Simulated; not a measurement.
# AlGeHO (triplet): geometry optimisation

Where does this start of AlGeHO (triplet) end when it is relaxed?

Method: UKS PBE0/def2-TZVP; program: unnamed code, Gaussian basis.

## (1) Starting geometry

4 atoms, charge 0, spin multiplicity 3.

Atoms are counted from 1 here; the program's logs count them from 0.

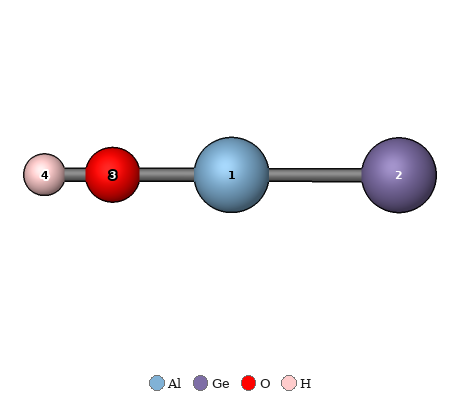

As it starts; aluminium light blue, germanium purple, oxygen red, hydrogen pink; atoms are numbered from 1 in the order of the file.

The start was built by rule and, where that kept it together, relaxed with GFN2-xTB. Sticks and bond lists go by distance. No spin-orbit coupling is included. 

## (2) Relaxation

in.yaml reads:

```yaml
crystal:
  periodic: [false, false, false]
  atoms:
    - {symbol: Al, position_ang: [0.000000, 0.000000, -0.483840]}
    - {symbol: Ge, position_ang: [0.000000, 0.000000, -2.821148]}
    - {symbol: O, position_ang: [0.000000, 0.000000, 1.176494]}
    - {symbol: H, position_ang: [0.000000, 0.000000, 2.128494]}
basis:
  gaussian: {orbitals: def2-TZVP}
magnetization: {spin_polarized: true, initial_magnetization: 2}
hamiltonian: {xc: pbe0}
relax: {f_tol: 0.004, max_steps: 80}
```

Launch:

```sh
$ dft run in.yaml --threads 1 --pin off --events-out ev --progress --plain --max-ram 2176MiB
```

The log of the run:

```text
Functional definition: PBE0
  name "PBE0"
  cite "Adamo & Barone, J. Chem. Phys. 110, 6158 (1999) doi:10.1063/1.478522"
  cite "Perdew, Burke & Ernzerhof, Phys. Rev. Lett. 77, 3865 (1996) doi:10.1103/PhysRevLett.77.3865"
  parent pbe
  parameter a = 0.25
  parameter kappa = 0.804
  parameter beta = 0.06672455060314922
  exchange = (1 - a)*pbe_x(kappa = kappa, mu = beta*pi^2/3) + a*exact_x
  correlation = pbe_c(beta = beta)
875 factors; their error is unknown
mean field evaluation 1: about -65161.2371 eV, gradient 4.2e1 eV
mean field evaluation 2: about -65128.4596 eV, gradient 9.4e1 eV
mean field evaluation 4: about -65166.7290 eV, gradient 3.9e0 eV
mean field evaluation 8: about -65166.8592 eV, gradient 2.3e-1 eV
mean field evaluation 16: about -65167.1514 eV, gradient 6.1e-4 eV
mean field -65167.15137195 eV, -2394.8486410375 hartree, gradient 8.6e-5 eV, S^2 2.004828; 0 other end points of the search recorded, 0 dependent functions left out
the calculation of the forces begins
reference -65167.15139941 eV, -2394.8486420468 hartree; 28, 26 occupied and 94, 96 virtual orbitals, 875 factors
relax step   1: F+E_penalty+E_count = -65167.15137195 eV  Δ(F+E_penalty+E_count) = +0.000e0 eV  max|allowed force component| = 1.032e0 eV/Å  Δτ_max = 0.0000 Å  (34 SCF iters, accepted)
these checks for a lower state are left out or cut short: starts, cluster_reference, orbital_swaps, neighbouring_geometries, increment
875 factors; their error is unknown
mean field -65167.18115445 eV, -2394.8497355242 hartree, gradient 1.2e-5 eV, S^2 2.004707; 0 other end points of the search recorded, 0 dependent functions left out
the calculation of the forces begins
reference -65167.18118199 eV, -2394.8497365363 hartree; 28, 26 occupied and 94, 96 virtual orbitals, 875 factors
relax step   2: F+E_penalty+E_count = -65167.18115445 eV  Δ(F+E_penalty+E_count) = -2.978e-2 eV  max|allowed force component| = 2.922e-1 eV/Å  Δτ_max = 0.0462 Å  (38 SCF iters, accepted)
these checks for a lower state are left out or cut short: starts, cluster_reference, orbital_swaps, neighbouring_geometries, increment
875 factors; their error is unknown
mean field evaluation 32: about -65167.1826 eV, gradient 1.2e-1 eV
mean field -65167.18260731 eV, -2394.8497889156 hartree, gradient 2.1e-5 eV, S^2 2.004687; 0 other end points of the search recorded, 0 dependent functions left out
the calculation of the forces begins
reference -65167.18263486 eV, -2394.8497899283 hartree; 28, 26 occupied and 94, 96 virtual orbitals, 875 factors
relax step   3: F+E_penalty+E_count = -65167.18260731 eV  Δ(F+E_penalty+E_count) = -1.453e-3 eV  max|allowed force component| = 6.048e-2 eV/Å  Δτ_max = 0.0104 Å  (38 SCF iters, accepted)
these checks for a lower state are left out or cut short: starts, cluster_reference, orbital_swaps, neighbouring_geometries, increment
875 factors; their error is unknown
mean field -65167.18265939 eV, -2394.8497908297 hartree, gradient 4.9e-5 eV, S^2 2.004687; 0 other end points of the search recorded, 0 dependent functions left out
the calculation of the forces begins
reference -65167.18268695 eV, -2394.8497918424 hartree; 28, 26 occupied and 94, 96 virtual orbitals, 875 factors
relax step   4: F+E_penalty+E_count = -65167.18265939 eV  Δ(F+E_penalty+E_count) = -5.208e-5 eV  max|allowed force component| = 6.689e-3 eV/Å  Δτ_max = 0.0009 Å  (26 SCF iters, accepted)
these checks for a lower state are left out or cut short: starts, cluster_reference, orbital_swaps, neighbouring_geometries, increment
875 factors; their error is unknown
mean field -65167.18266018 eV, -2394.8497908588 hartree, gradient 1.2e-5 eV, S^2 2.004687; 0 other end points of the search recorded, 0 dependent functions left out
the calculation of the forces begins
reference -65167.18268774 eV, -2394.8497918716 hartree; 28, 26 occupied and 94, 96 virtual orbitals, 875 factors
relax step   5: F+E_penalty+E_count = -65167.18266018 eV  Δ(F+E_penalty+E_count) = -7.928e-7 eV  max|allowed force component| = 1.016e-4 eV/Å  Δτ_max = 0.0002 Å  (26 SCF iters, accepted)
875 factors; their error is unknown
mean field evaluation 64: about -65167.1827 eV, gradient 2.4e-3 eV
mean field -65167.18266018 eV, -2394.8497908588 hartree, gradient 1.2e-5 eV, S^2 2.004687; 1 other end points of the search recorded, 0 dependent functions left out
the calculation of the forces begins
reference -65167.18268774 eV, -2394.8497918716 hartree; 28, 26 occupied and 94, 96 virtual orbitals, 875 factors
Total energy: -65167.18268774 eV, -2394.8497918716 hartree
Atom 0 at     0.000000    -0.000000    -0.457832 Å, force    -0.000000    -0.000000    -0.000015 eV/Å
Atom 1 at    -0.000000     0.000000    -2.876973 Å, force     0.000000     0.000000     0.000014 eV/Å
Atom 2 at     0.000000    -0.000000     1.193592 Å, force     0.000000     0.000000     0.000102 eV/Å
Atom 3 at    -0.000000     0.000000     2.141212 Å, force    -0.000000     0.000000    -0.000101 eV/Å
Dipole moment:    -0.000000    -0.000000     0.620927 e Å
```

Wall time 27 s (1 thread of Intel Xeon Platinum 8488C, shared host); peak memory 0.32 GiB.

Step by step:

| step | energy from step 1 (eV) | largest force component (eV/Å) |
| --- | --- | --- |
| 1 | 0.0000 | 1.0322 |
| 2 | -0.0298 | 0.2922 |
| 3 | -0.0312 | 0.0605 |
| 4 | -0.0313 | 0.0067 |
| 5 | -0.0313 | 0.0001 |

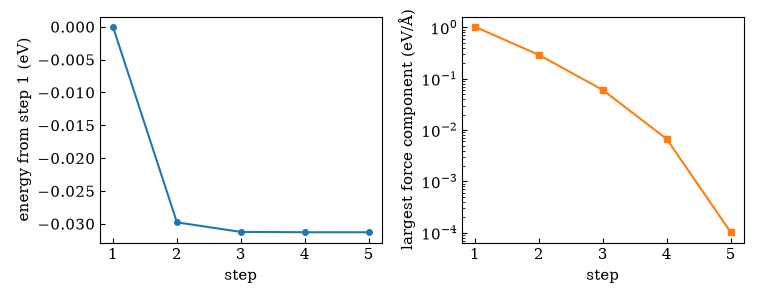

Energy and force, step by step.

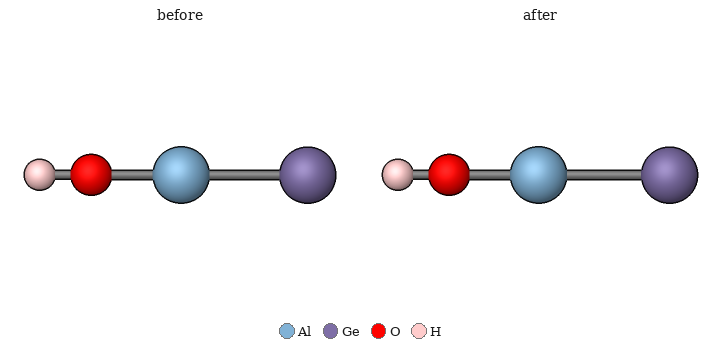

Before and after, at one scale.

Bonds that changed most:

| bond | before (Å) | after (Å) | change (Å) |
| --- | --- | --- | --- |
| Al1–Ge2 | 2.337 | 2.419 | +0.082 |
| Al1–O3 | 1.660 | 1.651 | -0.009 |
| O3–H4 | 0.952 | 0.948 | -0.004 |

Mulliken charges at the end point, from the report:

| atom | value (e) |
| --- | --- |
| Al1 | 0.42 |
| Ge2 | -0.21 |
| O3 | -0.53 |
| H4 | 0.32 |

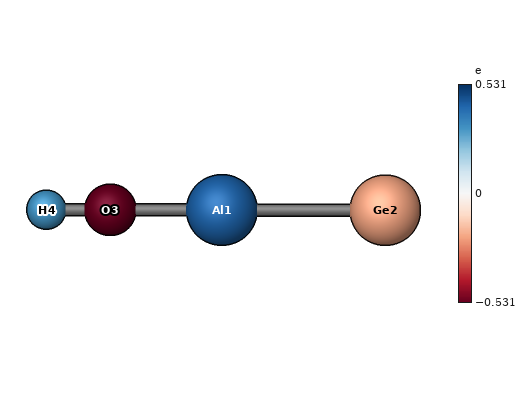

Mulliken charges at the end point, from the report, as colours on the atoms.

At the end: Bond lengths: Al1–Ge2 2.419 Å, Al1–O3 1.651 Å, O3–H4 0.948 Å. Angles: Ge2–Al1–O3 180.0°, Al1–O3–H4 180.0°.

## (3) Results

| quantity | value |
| --- | --- |
| steps | 5 |
| energy gained | 0.031 eV |
| shift from the start (rms) | 0.033 Å |
| total energy | -65167.1827 eV |
| dipole moment | 2.98 D |
| ⟨S²⟩ | 2.005 |

**Reading.** The bonds of the start are those of the end. Al1–Ge2 went from 2.337 to 2.419 Å. No vibrations were run, so this is a stationary point, not a proven minimum, and this spin need not be the ground state's.
